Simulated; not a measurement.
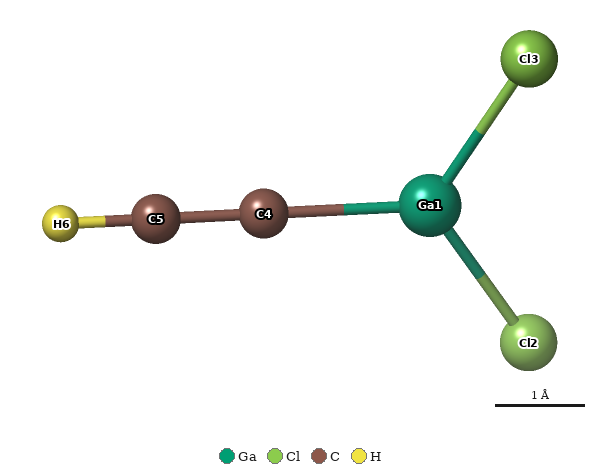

Fig. 1: The structure as given in the input (ball-and-stick view, seen at a tilt; atoms are numbered from 1 in the order of the input). Sticks mark near contacts. Bond lengths as drawn: Cl–Ga 2.13 Å, C–C 1.22 Å, C–Ga 1.88 Å and C–H 1.08 Å.

## Single-point calculation, with input and output: C$_{2}$HCl$_{2}$Ga

- system: C$_{2}$HCl$_{2}$Ga (GaCl2(CCH))
- method: RHF-CCSD(T), frozen core/def2-TZVPP

The geometry comes from this level: r2SCAN-D4/def2-SVP.

**Output**
```
Functional definition: HF
  name "HF"
  cite "Fock, Z. Phys. 61, 126 (1930) doi:10.1007/BF01340294"
  parent pbe
  exchange = exact_x
  correlation = 0
these checks for a lower state are left out or cut short: starts
1288 factors; integrals over basis functions are off by at most 1.1e-3 eV
mean field evaluation 1: about -79420.3798 eV, gradient 4.2e1 eV
mean field evaluation 2: about -79421.3698 eV, gradient 1.4e0 eV
mean field evaluation 4: about -79421.6200 eV, gradient 1.3e-2 eV
mean field evaluation 8: about -79421.6200 eV, gradient 1.2e-6 eV
mean field -79421.62002390 eV, -2918.6907019709 hartree, gradient 4.5e-6 eV, S^2 0.000000; 0 other end points of the search recorded, 0 dependent functions left out
21 core orbitals not correlated: weight in the atoms' cores, before any rotation towards them, 1.000 or more for the frozen orbitals, at most 0.000 for the correlated occupied ones
reference -79421.62002390 eV, -2918.6907019709 hartree; 18, 18 occupied and 169, 169 virtual orbitals, 1288 factors
second order -24.06232738 eV of doubles, -0.00000000 eV of singles
cycle   1  -24.02838857 eV  change    3.4e-2 eV  update   1.2e-1
cycle   2  -24.73158143 eV  change   -7.0e-1 eV  update   3.6e-2
cycle   3  -24.85893493 eV  change   -1.3e-1 eV  update   1.7e-2
cycle   4  -24.85186015 eV  change    7.1e-3 eV  update   4.6e-3
cycle   5  -24.85274257 eV  change   -8.8e-4 eV  update   2.0e-3
cycle   6  -24.85386080 eV  change   -1.1e-3 eV  update   5.5e-4
cycle   7  -24.85405702 eV  change   -2.0e-4 eV  update   2.1e-4
cycle   8  -24.85412487 eV  change   -6.8e-5 eV  update   7.2e-5
cycle   9  -24.85414742 eV  change   -2.3e-5 eV  update   3.0e-5
perturbative correction -1.22244335 eV, -0.0449239646 hartree
Total energy: -79447.69661468 eV, -2919.6489990066 hartree
Checks for a lower state left out: starts
```

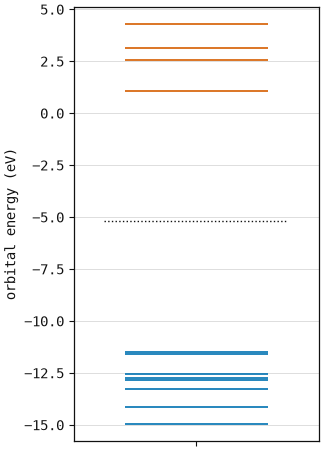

Fig. 2: Orbital energies near the frontier; the dotted line parts filled from empty levels, and levels within 0.02 eV of each other stand side by side. Highest filled −11.50 eV, lowest empty 1.09 eV, 12.59 eV apart.

This output came from the following input.

**Input file**
```yaml
crystal:
  periodic: [false, false, false]
  atoms:
    - {symbol: Ga, position_ang: [0.575960, 0.999379, 0.003942]}
    - {symbol: Cl, position_ang: [2.703315, 1.062961, 0.041410]}
    - {symbol: Cl, position_ang: [-0.426612, 2.876732, -0.028890]}
    - {symbol: C, position_ang: [-0.366347, -0.629084, -0.000331]}
    - {symbol: C, position_ang: [-0.974397, -1.688495, -0.005967]}
    - {symbol: H, position_ang: [-1.511920, -2.621484, -0.010175]}
basis:
  gaussian: {orbitals: def2-TZVPP, initial_orbitals: start.molden}
correlation: {method: ccsd_t}
scf: {omitted_lower_state_checks: [starts]}
output: {orbitals: {seedname: orbitals}}
```

Launched with:
```bash
dft run in.yaml --threads 2 --pin off --events-out ev --progress --plain --max-ram 20480MiB --backend cuda --devices 0, --max-vram 18GiB
```

**Key numbers**

| quantity | value |
| --- | --- |
| outcome | converged |
| total energy | −79447.6966 eV |
| mean-field energy | −79421.6200 eV |
| CCSD correlation | −24.8541 eV |
| (T) correction | −1.2224 eV |
| T1 diagnostic | 0.012 |
| SCF solution under orbital rotations | stable |
| HOMO | −11.50 eV |
| LUMO | 1.09 eV |
| hardware | 2 CPU threads and a GPU, shared host |
| wall time | 2.2 s (CPU time 2.7 s) |
| peak memory | 0.79 GiB |
